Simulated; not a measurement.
**Geometry relaxation, with input and output: C (part 1 of 4)**

The run: geometry relaxation of C (slab, 6 atoms in the cell). Method and program: DFT, PBEsol, plane waves, PAW, no spin polarisation.

The structure derives from a Materials Project entry. The input holds or restrains some coordinates. Forces given for the steps count only the free coordinates. Figures and captions count atoms from 1; the log counts them from 0 in places.

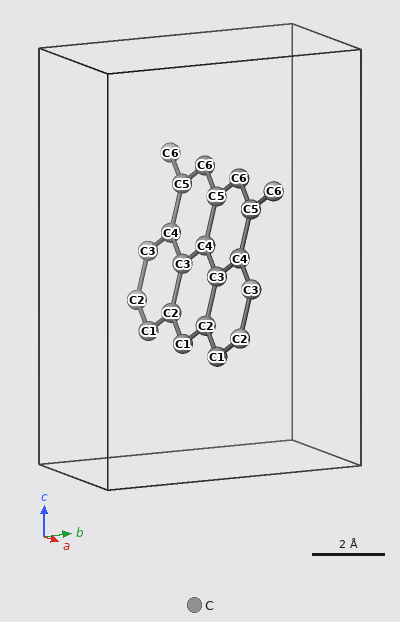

Fig. 1: The input geometry (ball-and-stick view of the 2 repeat of the cell, with the vacuum cut short, seen slightly off an axis; neighbours outside the cell are drawn fainter; atoms are numbered from 1 in the order of the input). An atom can appear more than once, as a periodic image. Near neighbours in the periodic cell (some may lie outside the picture): C has 2 C at 1.41 Å; C has 3 C at 1.41 Å.

## Key numbers

- outcome: converged under the restraints of the input
- electrons treated: 24
- free energy: −1473.3946 eV
- Fermi energy: −4.268 eV
- gap on the k-point mesh: 0.09 eV
- final volume: 403.65 Å³
- largest force (length of the vector) at the end, held atoms and coordinates included: 3.414 eV/Å
- hardware: 1 thread of Arm Neoverse V2, 24 GiB of memory available, shared host
- wall time: 2.2 min
- peak memory: 0.52 GiB

## Notes

Settings chosen away from the usual ones: scf.mixing.preconditioner set to kerker; hamiltonian.xc set to pbesol (from lda); basis.ecutwfc removed. Notes on the run: the k-point mesh lowers the symmetry that the run can use.

## Input
```yaml
crystal:
  lattice:
    - [2.4447628307, 0.0, 0.0]
    - [-1.2223814153, 8.7849592876, 0.0]
    - [0.0, 0.0, 18.7945767823]
  atoms:
    - { symbol: C, position: [0.0387225515, 0.077445103, 0.3724478652] }
    - { symbol: C, position: [0.5484031894, 0.0968063788, 0.4088913323] }
    - { symbol: C, position: [0.5677644651, 0.1355289303, 0.4817782665] }
    - { symbol: C, position: [0.077445103, 0.154890206, 0.5182217335] }
    - { symbol: C, position: [0.0968063788, 0.1936127576, 0.5911086677] }
    - { symbol: C, position: [0.6064870167, 0.2129740333, 0.6275521348] }
kpoints:
  mp_grid: { grid: [12, 4, 1] }
hamiltonian:
  xc: pbesol
scf:
  occupations: { method: gaussian, width: 0.1 }
  mixing: { preconditioner: kerker }
output:
  forces: true
  eigenvalues: true
relax:
  adjacent_minimum: "off"
  f_tol: 0.03
  max_steps: 50
  constraints: [{ sites: [0, 1, 2] }]
efield:
  axis: 3
  dipole_correction: true
  ramp_width: 0.04
```

Command:
```bash
dft run input.yaml --threads 1 --pin off --max-ram 3072MiB --backend cpu --events-out ev --progress --plain --runs-dir out
```

## Output
```
Warning: crystal.symmetry: narrowed to the stabiliser of the k-point mesh — unitary ops 2 → 1; excluded 1 operation that carries a point of the 12×4×1 mesh (shift [0, 0, 0]) off the mesh (the run samples exactly the mesh kpoints.mp_grid names, as under crystal.symmetry.detect: false, and its converged state has the mesh's symmetry, not the crystal's; ε∞, the Born charges and the force constants of a linear response (`dielectric:` by the response, `phonons.method: dfpt`) are averaged over those of the crystal's operations that the state keeps within a tolerance, where `mesh_tensors`, `unaveraged_element` or `gamma_mean_max_change_ev_ang2` stands beside them; a row that `dielectric.field_direction` solves alone is averaged likewise, with nothing beside; a Γ-centred mesh of equal divisions is mapped onto itself by every operation and keeps the whole group, as does a half-shifted one under kpoints.further_shifts: images)
Engine: dft, aarch64-unknown-linux-gnu
Pseudopotentials: kind: paw
Pseudopotential: C, paw, valence charge 4, recommended cutoff 420 eV (normal), C.paw
Functional definition: PBEsol
  exchange = pbesol_x
  correlation = pbesol_c
Crystal: 6 atoms, lattice volume = 403.654 Å³
Basis set: ecut = 420 eV, 7839 PW (Γ), exchange–correlation on 36×120×256 points (8 copies of the dense FFT grid, shifted against one another)
Bands: 18, of which v1, the nominal top of the filled ones, is band 12 counted from 1 (11 counted from 0)
Symmetry: 1 space group operations
k-points: 26 of 48 (time reversal used)
Non-local potential: C, projectors of the file, l = 0: 2, l = 1: 2, l = 2: 1
PAW form: soft (Blöchl's): semilocal exchange-correlation on the pseudo side does not see the compensation charge
PAW frozen core: C, regenerated for the run's functional, and the local potential with it (the file was generated under x = pbe(κ = 0.804, μ = 0.2195149727645171), c = pbe(β = 0.06672455060314922))
PAW one-centre angular grid: C, 110 points (default); XC on 64 Gauss nodes
Initial density: superposition of atomic densities (neutral atoms: chi_scale 0, normalization atom), corrected by the library's trained network
Initial wavefunctions: pseudopotential atomic-orbital guess
Functional: x = pbesol(κ = 0.804, μ = 0.12345679012345678), c = pbesol(β = 0.046)
SCF iter   1: F=—  HF=-1473.329522 eV  |F-HF|=—  |Δ(HF+E_count)|=         —  Δρ=9.78e-3  dr2=3.00e-1  ethr=1.77e-3  p=-0.000 e·Å  D=-1.91e-12 V/Å  ΔV_dip=0.00 eV  dr2_dipole=5.58e-7  V_vac-E_F(+/−)=6.71/6.71 eV  ⟨swp⟩=7.4  Hψ=2966  notcnv=0  defer=13
efield: sawtooth ramp at fractional position 0.9800 (placed from the atoms, in the widest stretch of the axis that holds none; the zero of the levels goes with the place), width 0.0400; the density the first Hamiltonian is built on has a dipole p = -0.000 e·Å; the dipole correction subtracts the counter field D = -1.91e-12 V/Å, which shifts the + side's vacuum level by +0.00 eV against the − side's; the planar-averaged density in the ramp window peaks in size at 9.7e-5 e/Å³
SCF iter   2: F=—  HF=-1473.277037 eV  |F-HF|=—  |Δ(HF+E_count)|=   5.25e-2  Δρ=4.03e-3  dr2=4.01e-2  ethr=1.25e-3  p=0.000 e·Å  D=2.03e-8 V/Å  ΔV_dip=-0.00 eV  dr2_dipole=3.25e-5  V_vac-E_F(+/−)=6.53/6.53 eV  ⟨swp⟩=2.0  Hψ=766  notcnv=0  defer=32  κ⁻¹=1.0e0(r=1)
SCF iter   3: F=—  HF=-1473.269616 eV  |F-HF|=—  |Δ(HF+E_count)|=   7.42e-3  Δρ=1.66e-3  dr2=1.81e-2  ethr=1.67e-4  p=-0.000 e·Å  D=-1.81e-7 V/Å  ΔV_dip=0.00 eV  dr2_dipole=2.49e-3  V_vac-E_F(+/−)=6.49/6.49 eV  ⟨swp⟩=2.2  Hψ=665  notcnv=0  defer=35  κ⁻¹=1.6e-1(r=2)
SCF iter   4: F=—  HF=-1473.270953 eV  |F-HF|=—  |Δ(HF+E_count)|=   1.34e-3  Δρ=3.36e-3  dr2=1.97e-1  ethr=7.54e-5  p=0.000 e·Å  D=8.74e-7 V/Å  ΔV_dip=-0.00 eV  dr2_dipole=5.15e-2  V_vac-E_F(+/−)=6.46/6.47 eV  ⟨swp⟩=1.3  Hψ=459  notcnv=0  defer=35  κ⁻¹=3.4e-2(r=3)
SCF iter   5: F=—  HF=-1473.268275 eV  |F-HF|=—  |Δ(HF+E_count)|=   2.68e-3  Δρ=3.44e-4  dr2=2.51e-3  ethr=7.54e-5  p=0.000 e·Å  D=1.08e-8 V/Å  ΔV_dip=-0.00 eV  dr2_dipole=1.32e-5  V_vac-E_F(+/−)=6.44/6.44 eV  ⟨swp⟩=1.4  Hψ=448  notcnv=0  defer=35  κ⁻¹=5.2e-4(r=4)
SCF iter   6: F=—  HF=-1473.268407 eV  |F-HF|=—  |Δ(HF+E_count)|=   1.32e-4  Δρ=2.34e-4  dr2=1.71e-3  ethr=1.05e-5  p=0.000 e·Å  D=3.41e-8 V/Å  ΔV_dip=-0.00 eV  dr2_dipole=2.93e-5  V_vac-E_F(+/−)=6.42/6.42 eV  ⟨swp⟩=1.6  Hψ=499  notcnv=0  defer=35  κ⁻¹=2.1e-4(r=5)
SCF iter   7: F=—  HF=-1473.268579 eV  |F-HF|=—  |Δ(HF+E_count)|=   1.72e-4  Δρ=1.91e-4  dr2=1.58e-3  ethr=7.11e-6  p=-0.000 e·Å  D=-4.21e-8 V/Å  ΔV_dip=0.00 eV  dr2_dipole=9.47e-5  V_vac-E_F(+/−)=6.40/6.40 eV  ⟨swp⟩=1.5  Hψ=459  notcnv=0  defer=35  κ⁻¹=8.9e-5(r=6)
SCF iter   8: F=—  HF=-1473.268670 eV  |F-HF|=—  |Δ(HF+E_count)|=   9.16e-5  Δρ=1.34e-4  dr2=1.24e-3  ethr=6.59e-6  p=-0.000 e·Å  D=-3.56e-8 V/Å  ΔV_dip=0.00 eV  dr2_dipole=3.83e-5  V_vac-E_F(+/−)=6.39/6.39 eV  ⟨swp⟩=1.4  Hψ=472  notcnv=0  defer=35  κ⁻¹=2.2e-5(r=7)
SCF iter   9: F=—  HF=-1473.268497 eV  |F-HF|=—  |Δ(HF+E_count)|=   1.74e-4  Δρ=1.02e-4  dr2=8.71e-4  ethr=5.16e-6  p=-0.000 e·Å  D=-3.57e-7 V/Å  ΔV_dip=0.00 eV  dr2_dipole=1.03e-6  V_vac-E_F(+/−)=6.36/6.36 eV  ⟨swp⟩=2.5  Hψ=550  notcnv=0  defer=35  κ⁻¹=2.2e-6(r=8)
SCF iter  10: F=—  HF=-1473.267986 eV  |F-HF|=—  |Δ(HF+E_count)|=   5.11e-4  Δρ=1.14e-4  dr2=5.33e-4  ethr=3.63e-6  p=-0.000 e·Å  D=-1.37e-6 V/Å  ΔV_dip=0.00 eV  dr2_dipole=1.63e-5  V_vac-E_F(+/−)=6.32/6.32 eV  ⟨swp⟩=2.5  Hψ=606  notcnv=0  defer=34  κ⁻¹=1.9e-6(r=8)
SCF iter  11: F=—  HF=-1473.267935 eV  |F-HF|=—  |Δ(HF+E_count)|=   5.09e-5  Δρ=1.16e-4  dr2=1.67e-4  ethr=2.22e-6  p=-0.000 e·Å  D=-3.15e-6 V/Å  ΔV_dip=0.00 eV  dr2_dipole=8.49e-7  V_vac-E_F(+/−)=6.25/6.26 eV  ⟨swp⟩=1.8  Hψ=601  notcnv=0  defer=34  κ⁻¹=4.9e-6(r=8)
SCF iter  12: F=—  HF=-1473.268710 eV  |F-HF|=—  |Δ(HF+E_count)|=   7.75e-4  Δρ=8.34e-5  dr2=9.21e-5  ethr=6.95e-7  p=-0.000 e·Å  D=-4.15e-6 V/Å  ΔV_dip=0.00 eV  dr2_dipole=2.28e-6  V_vac-E_F(+/−)=6.23/6.23 eV  ⟨swp⟩=2.0  Hψ=643  notcnv=0  defer=33  κ⁻¹=3.1e-5(r=8)
SCF iter  13: F=—  HF=-1473.269603 eV  |F-HF|=—  |Δ(HF+E_count)|=   8.94e-4  Δρ=3.90e-5  dr2=3.18e-5  ethr=3.84e-7  p=-0.000 e·Å  D=-5.26e-6 V/Å  ΔV_dip=0.00 eV  dr2_dipole=6.37e-7  V_vac-E_F(+/−)=6.21/6.22 eV  ⟨swp⟩=2.1  Hψ=690  notcnv=0  defer=33  κ⁻¹=9.6e-4(r=8)
SCF iter  14: F=—  HF=-1473.269844 eV  |F-HF|=—  |Δ(HF+E_count)|=   2.41e-4  Δρ=3.04e-5  dr2=1.60e-5  ethr=9.38e-8  p=-0.000 e·Å  D=-5.55e-6 V/Å  ΔV_dip=0.00 eV  dr2_dipole=2.63e-8  V_vac-E_F(+/−)=6.21/6.21 eV  ⟨swp⟩=15.8  Hψ=2755  notcnv=0  κ⁻¹=5.7e-4(r=8)
SCF iter  15: F=—  HF=-1473.270106 eV  |F-HF|=—  |Δ(HF+E_count)|=   2.62e-4  Δρ=1.87e-5  dr2=5.54e-6  ethr=6.68e-8  p=-0.000 e·Å  D=-5.58e-6 V/Å  ΔV_dip=0.00 eV  dr2_dipole=1.07e-7  V_vac-E_F(+/−)=6.21/6.21 eV  ⟨swp⟩=11.1  Hψ=2517  notcnv=0  κ⁻¹=1.5e-4(r=8)
SCF iter  16: F=-1473.270242 eV  HF=-1473.270176 eV  |F-HF|=6.65e-5  |Δ(HF+E_count)|=   6.99e-5  Δρ=1.06e-5  dr2=2.18e-6  ethr=2.31e-8  p=-0.000 e·Å  D=-5.29e-6 V/Å  ΔV_dip=0.00 eV  dr2_dipole=6.23e-9  V_vac-E_F(+/−)=6.20/6.20 eV  ⟨swp⟩=9.7  Hψ=2330  notcnv=0
SCF 1 converged in 16 iterations: F = -1473.270242 eV  dr2 = 2.18e-6
  greatest PAW one-centre occupation: 0.692 electrons in one spin orbital (limit 2), on the C atom at site 5 (counted from 0), in its partial waves of l = 0
relax step   1: F+E_penalty+E_count = -1473.27024223 eV  Δ(F+E_penalty+E_count) = +0.000e0 eV  max|allowed force component| = 3.373e0 eV/Å  Δτ_max = 0.0000 Å  (16 SCF iters, dr2 threshold 2.25e-5 eV, accepted)
Initial density: handed on by an earlier stage of this run
Initial wavefunctions: those handed on with the density
iter 1 solved again at ethr=1.31e-3 eV; its pass at ethr=3.10e-3 eV (dr2=3.15e-1 eV) is discarded
```
